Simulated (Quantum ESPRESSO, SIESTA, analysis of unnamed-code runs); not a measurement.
# Levels of V_Cu (site 2) in Cu2O (Pn-3m), rung by rung (SIESTA)

Question: at which Fermi levels does V_Cu (site 2) in Cu2O (Pn-3m) change its charge, and how much of the answer depends on the basis and the k-points? The model is a cell of 72 host atoms with 1 Cu taken out.

Program: SIESTA 5.4.2. Level of theory: SIESTA numerical-orbital DFT, PBEsol, DZP basis, PseudoDojo 0.4.1 potentials converted to PSML; charged supercells in a uniform background, point-charge correction with alignment at far sites. Results are calculated unless marked as measured.

In doubt: a PseudoDojo file used here is known to give poor structures and forces, which bears on pressures, cells, forces and phonons.

## Step 1: The starting structure

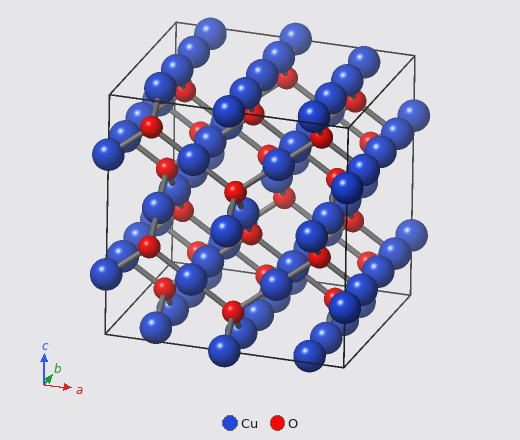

Start, viewed slightly off an axis; copper blue, oxygen red. Bonds to atoms that aren't drawn are left out. Some periodic images of atoms are drawn too.

The cell holds 71 atoms: 47 Cu and 24 O. Cell: a = 9.489 Å, b = 12.003 Å, c = 8.487 Å, α = 90.0°, β = 90.0°, γ = 108.4°. It derives from Cu2O (space group Pn-3m). Nearest the centre at fractional (0.667, 0.542, 0.375): O18 at 1.84 Å, O68 at 1.84 Å, Cu6 at 3.00 Å, Cu9 at 3.00 Å, Cu2 at 3.00 Å, Cu24 at 3.00 Å, Cu43 at 3.00 Å, Cu39 at 3.00 Å.

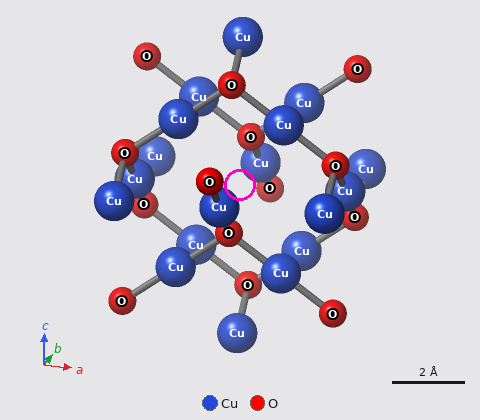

The atoms within 5 Å of the centre. A ring marks the centre wherever it is empty.

Structure file:

```xyz
71
Lattice="8.4873 4.2436 0.0000 -8.4873 8.4873 0.0000 0.0000 0.0000 8.4873" Properties=species:S:1:pos:R:3 pbc="T T T"
Cu    1.0609    1.0609    1.0609
Cu    1.0609    5.3045    1.0609
Cu    5.3045    5.3045    1.0609
Cu   -1.0609    3.1827    1.0609
Cu    3.1827    3.1827    1.0609
Cu    3.1827    7.4264    1.0609
Cu   -1.0609    1.0609    3.1827
Cu   -1.0609    5.3045    3.1827
Cu    3.1827    5.3045    3.1827
Cu   -3.1827    3.1827    3.1827
Cu    1.0609    3.1827    3.1827
Cu    5.3045    3.1827    3.1827
O     0.0000    0.0000    0.0000
O     0.0000    4.2436    0.0000
O     4.2436    4.2436    0.0000
O    -2.1218    2.1218    2.1218
O     2.1218    2.1218    2.1218
O     2.1218    6.3655    2.1218
Cu    1.0609    1.0609    5.3045
Cu    1.0609    5.3045    5.3045
Cu    5.3045    5.3045    5.3045
Cu   -1.0609    3.1827    5.3045
Cu    3.1827    3.1827    5.3045
Cu    3.1827    7.4264    5.3045
Cu   -1.0609    1.0609    7.4264
Cu   -1.0609    5.3045    7.4264
Cu    3.1827    5.3045    7.4264
Cu   -3.1827    3.1827    7.4264
Cu    1.0609    3.1827    7.4264
Cu    5.3045    3.1827    7.4264
O     0.0000    0.0000    4.2436
O     0.0000    4.2436    4.2436
O     4.2436    4.2436    4.2436
O    -2.1218    2.1218    6.3655
O     2.1218    2.1218    6.3655
O     2.1218    6.3655    6.3655
Cu   -3.1827    5.3045    1.0609
Cu   -3.1827    9.5482    1.0609
Cu    1.0609    9.5482    1.0609
Cu   -5.3045    7.4264    1.0609
Cu   -1.0609    7.4264    1.0609
Cu   -1.0609   11.6700    1.0609
Cu   -5.3045    5.3045    3.1827
Cu   -5.3045    9.5482    3.1827
Cu   -1.0609    9.5482    3.1827
Cu   -7.4264    7.4264    3.1827
Cu   -3.1827    7.4264    3.1827
O    -4.2436    4.2436    0.0000
O    -4.2436    8.4873    0.0000
O     0.0000    8.4873    0.0000
O    -6.3655    6.3655    2.1218
O    -2.1218    6.3655    2.1218
O    -2.1218   10.6091    2.1218
Cu   -3.1827    5.3045    5.3045
Cu   -3.1827    9.5482    5.3045
Cu    1.0609    9.5482    5.3045
Cu   -5.3045    7.4264    5.3045
Cu   -1.0609    7.4264    5.3045
Cu   -1.0609   11.6700    5.3045
Cu   -5.3045    5.3045    7.4264
Cu   -5.3045    9.5482    7.4264
Cu   -1.0609    9.5482    7.4264
Cu   -7.4264    7.4264    7.4264
Cu   -3.1827    7.4264    7.4264
Cu    1.0609    7.4264    7.4264
O    -4.2436    4.2436    4.2436
O    -4.2436    8.4873    4.2436
O     0.0000    8.4873    4.2436
O    -6.3655    6.3655    6.3655
O    -2.1218    6.3655    6.3655
O    -2.1218   10.6091    6.3655
```

Screening for the image-charge correction: ε∞ = 10.93, ε0 = 12.03, from a response run on this crystal (DFPT, PBEsol, Quantum ESPRESSO) at that run's own cell.

The cell's shortest repeat is 8.5 Å.

The primitive cell was relaxed at this level beforehand, to 76.42 Å³.

The defect-free supercell was relaxed beforehand, from displaced atoms: they ended at most 0.03 Å from the sites they started about, so the symmetric structure holds.

## Step 2: Band edges

Levels are counted from the valence top, which comes from the unit cell, dense mesh; the energy of the host comes from the defect-free supercell at the defects' own k-points, so that the host's part of the sampling error cancels.

Input file host.fdf:

```
SystemName                      Cu2O
SystemLabel                     host
NumberOfSpecies                 2
NumberOfAtoms                   6
%block ChemicalSpeciesLabel
  1   29 Cu
  2    8 O
%endblock ChemicalSpeciesLabel
LatticeConstant                 1.0 Ang
%block LatticeVectors
     4.243638000     0.000000000     0.000000000
     0.000000000     4.243638000     0.000000000
     0.000000000     0.000000000     4.243638000
%endblock LatticeVectors
AtomicCoordinatesFormat         Fractional
%block AtomicCoordinatesAndAtomicSpecies
     0.250000118     0.250000118     0.250000118  1
     0.749999882     0.749999882     0.250000118  1
     0.749999882     0.250000118     0.749999882  1
     0.250000118     0.749999882     0.749999882  1
     0.000000000     0.000000000     0.000000000  2
     0.500000000     0.500000000     0.500000000  2
%endblock AtomicCoordinatesAndAtomicSpecies
%block kgrid.MonkhorstPack
    8   0   0  0.00
    0   8   0  0.00
    0   0   8  0.00
%endblock kgrid.MonkhorstPack
XC.Functional                   GGA
XC.Authors                      PBEsol
PAO.BasisSize                   DZP
PAO.EnergyShift                 0.005 Ry
Mesh.Cutoff                     300 Ry
OccupationFunction              FD
ElectronicTemperature           0.01 eV
MaxSCFIterations                150
SCF.MustConverge                true
SCF.Mixer.Method                Pulay
SCF.Mixer.Weight                0.2
SCF.Mixer.History               10
SCF.DM.Tolerance                1.0e-4
SCF.H.Tolerance                 1.0e-3 eV
WriteForces                     true
Charge.Mulliken                 end
```

On the command line:

```sh
$ OMP_NUM_THREADS=1 siesta host.fdf > host.out
```

The program printed:

```text
Version         : 5.4.2

                           ***********************
                           *  WELCOME TO SIESTA  *
                           ***********************

[...]
reinit: Reading from file host.fdf

reinit: -----------------------------------------------------------------------
reinit: System Name: Cu2O
reinit: -----------------------------------------------------------------------
reinit: System Label: host
reinit: -----------------------------------------------------------------------

initatom: Reading input for the pseudopotentials and atomic orbitals ----------
Species number:   1 Atomic number:   29 Label: Cu
Species number:   2 Atomic number:    8 Label: O

[... pseudopotential checks and orbital generation ...]

prinput: Basis input

PAO.BasisType split

%block ChemicalSpeciesLabel
    1   29 Cu                      # Species index, atomic number, species label
    2    8 O                       # Species index, atomic number, species label
%endblock ChemicalSpeciesLabel

%block PAO.Basis                 # Define Basis set
# WARNING: This information might be incomplete!
[...]
siesta: Final energy (eV):
siesta:  Band Struct. =   -3054.824283
siesta:       Kinetic =   10074.890907
siesta:       Hartree =    7539.437811
siesta:         Exch. =   -2583.104846
siesta:         Corr. =    -153.734936
siesta:   Exch.-corr. =   -2736.839782
siesta:  Ion-electron =  -25348.127574
siesta:       Ion-ion =  -11042.057831
siesta:         Total =  -21512.696468
siesta:         Fermi =      -2.602012
[...]
siesta: Stress tensor (static) (eV/Ang**3):
siesta:     0.000159    0.000000   -0.000000
siesta:    -0.000000    0.000159    0.000000
siesta:    -0.000000   -0.000000    0.000159
[...]
siesta: Cell volume =         76.421400 Ang**3
[...]
siesta: Pressure (static):
siesta:                Solid            Molecule  Units
siesta:          -0.00000173         -0.00000174  Ry/Bohr**3
siesta:          -0.00015858         -0.00016012  eV/Ang**3
siesta:          -0.25408025         -0.25653874  kBar
[...]
mulliken: Qtot =       88.000

Mulliken Atomic Populations:
Atom #   charge [q] valence [e]  Species
     1     0.442812   18.557188  Cu
     2     0.442812   18.557188  Cu
     3     0.442812   18.557188  Cu
     4     0.442812   18.557188  Cu
     5    -0.885622    6.885622  O
     6    -0.885625    6.885625  O
 Total    -0.000000

Job completed
```

Elapsed: 48 s, on 1 MPI rank of Arm Neoverse V1, shared host; peak memory 0.23 GiB.

The gap at this level is 0.46 eV.

Test of the sampling: at one point at (¼, ¼, ¼) the host's energy lies 4 meV an atom below its value on the primitive cell's dense mesh, close enough for the relaxations.

(Continued in part 2 of 3.)

[Logs are printed without paths, hosts, clocks, repeated set-up lines and the standing remarks that a program may print on its own settings, such as how far it seeks lower states.]

[Hosts, paths, dates, database ids (printed as entryN), source tags and the programs' standing remarks are cut or masked in the printed files.]

[For some hosts the program warned that the k-mesh of the response run may be too coarse for force constants and the static dielectric constant; such warnings are not shown here.]

[Charge tables in the logs are Mulliken or Hirshfeld populations, whose sizes and signs can differ; where basis functions stand at a vacancy, SIESTA counts their charge against the missing atom's valence.]

[In relaxation paths of CP2K, step 0 can be the structure after the first move, since the trajectory file begins there, and the last row can be the final structure solved once more.]

[This study's Quantum ESPRESSO runs used version 7.5.]
